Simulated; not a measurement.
**SiC: density, localisation and related maps**

The calculation's input:

```
crystal:
  lattice:
    - [3.0584677755, 0.0, 0.0]
    - [-1.5292338877, 2.6487107903, 0.0]
    - [0.0, 0.0, 10.0120151167]
  atoms:
    - { symbol: Si, position: [0.6712023462, 0.3333333333, 0.9378428256] }
    - { symbol: Si, position: [0.3287976538, 0.6666666667, 0.4378428256] }
    - { symbol: Si, position: [0.0047238055, 0.0, 0.6879007609] }
    - { symbol: Si, position: [-0.0047238055, 0.0, 0.1879007609] }
    - { symbol: C, position: [0.6535882225, 0.3333333333, 0.7498079005] }
    - { symbol: C, position: [0.3464117775, 0.6666666667, 0.2498079005] }
    - { symbol: C, position: [0.0098484271, 0.0, 0.500447513] }
    - { symbol: C, position: [-0.0098484271, 0.0, 0.000447513] }
basis:
  ecutwfc: 520.0
kpoints:
  mp_grid: { grid: [12, 12, 4] }
hamiltonian:
  xc: lda
  pseudopotentials: { kind: paw, paw: { folder: soft_1 } }
scf:
  occupations: { method: gaussian, width: 0.05 }
output:
  forces: true
  stress: true
  eigenvalues: true
  write_density: true
  write_potential: true
  elf: true
  volumetric_format: npy
```

Launched as:

```sh
dft run input.yaml --threads 2 --pin off --max-ram 4096MiB --backend cpu --events-out ev --progress --plain --runs-dir out
```

Below, planes, directions and counts refer to the conventional cell (a = 3.06 Å, b = 10.01 Å, c = 3.06 Å, α = 90.00°, β = 120.00°, γ = 90.00°).

Space group P2₁; a point of a scan over the structure, not its minimum; a structure from a database of computed crystals, not necessarily the ambient phase; not relaxed (largest force 1.1 eV/Å); PAW files of the earlier set (soft_1).

Theory: DFT LDA, scalar-relativistic, plane waves, PAW.

Core electrons are frozen (PAW), and the valence fields are smoothed inside the atomic spheres.

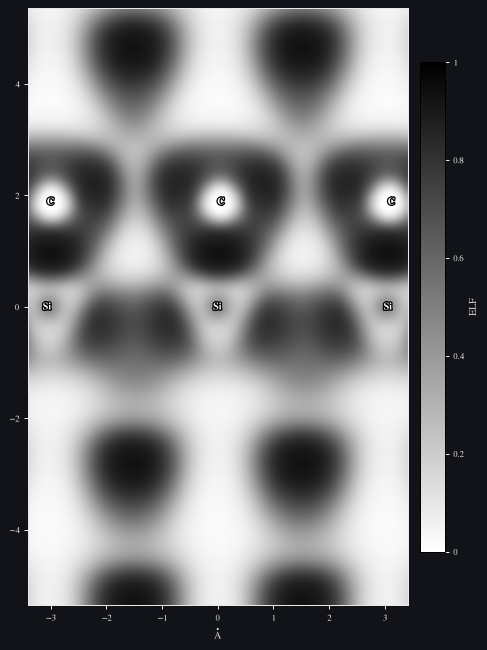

Figure 1. ELF on the (001) plane of the conventional cell.

> Describe what can be read from this map.

The plane passes through Si and C nuclei. Atoms just off the plane (Si, 0.9 Å away and C, 0.9 Å away) can leave unmarked features too. Si–C (1.88 Å): the ELF peaks at about 0.95 between the atoms; localised, covalent bonding.

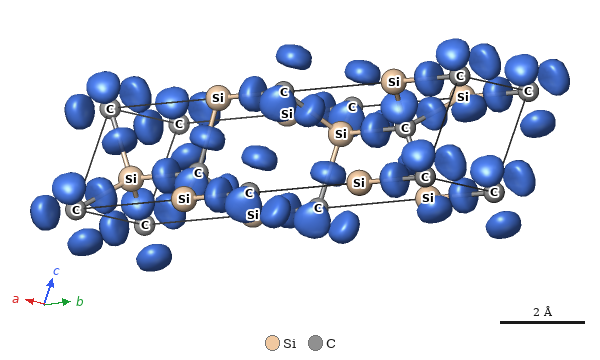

Figure 2. Isosurface of the ELF at 0.85 (blue), seen at an oblique angle. Only the valence region is drawn (cores and ρ < 0.01 e/Å³ removed). Sticks mark near contacts.

> Identify the bonds, lone pairs and shells in this picture.

The ELF exceeds this value in 16 regions between bonded C–Si atoms (shared pairs), counted in one cell of 8 atoms. Regions shared between cells count once. Along the contacts the grid gives the following. Si–C (1.83 Å): the ELF peaks at about 0.95 between the atoms (a shared electron pair). Si–C (1.87 Å): the ELF peaks at about 0.95 between the atoms: a shared electron pair.

> Does the calculation make it a metal, or give it a gap?

It is gapped, with a Kohn–Sham gap of 2.1 eV on the k-point mesh (the band edges may lie off the mesh, which would make the gap smaller).

The LDA single point behind this (8 atoms in its input) took 64 s of wall time on 2 threads of Arm Neoverse N1, with a peak memory of 0.67 GiB. The host was shared, so the time is rough. The program was a development build.
